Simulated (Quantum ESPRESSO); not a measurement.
# How the atoms sit in HgS

Metacinnabar (HgS) (space group F4̄3m, No. 216), with a = 5.966 Å. The picture shows the structure after relaxing cell and atoms with PBE in Quantum ESPRESSO.

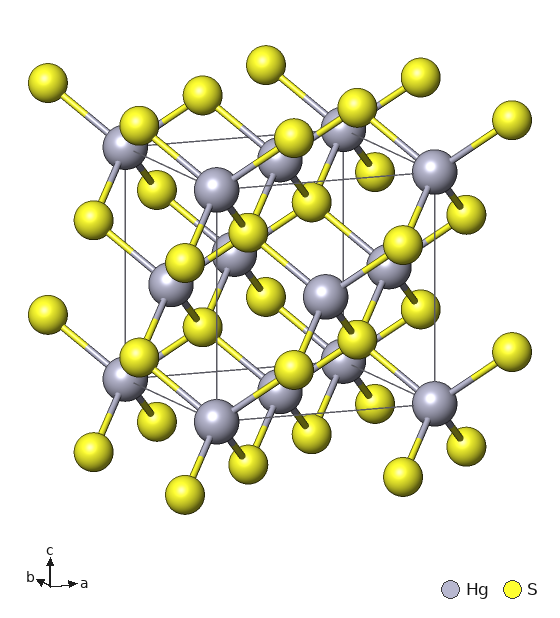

Thin lines mark the conventional cell. Atoms beyond the cell are drawn where they complete the neighbours of those inside.

## Exercises

1. By how many S atoms is Hg surrounded, and in which shape?
2. And seen from S: to which atoms is it bound?
3. Which formula do these two numbers give?

## Answers

1. Four S, at the corners of a regular tetrahedron, 2.58 Å away.
2. To four Hg.
3. Each Hg has 4 bonds to S and each S has 4 to Hg, so there is 4/4 = 1 S for each Hg: HgS.

Run time: 4.9 min on 4 MPI ranks of Arm Neoverse V2, shared host (Quantum ESPRESSO's pw.x, cell relaxation, PBE, spin-orbit, HgS, 2 atoms, k-mesh 10×10×10, cutoff 898 eV).

[This study's Quantum ESPRESSO runs used version 7.5.]
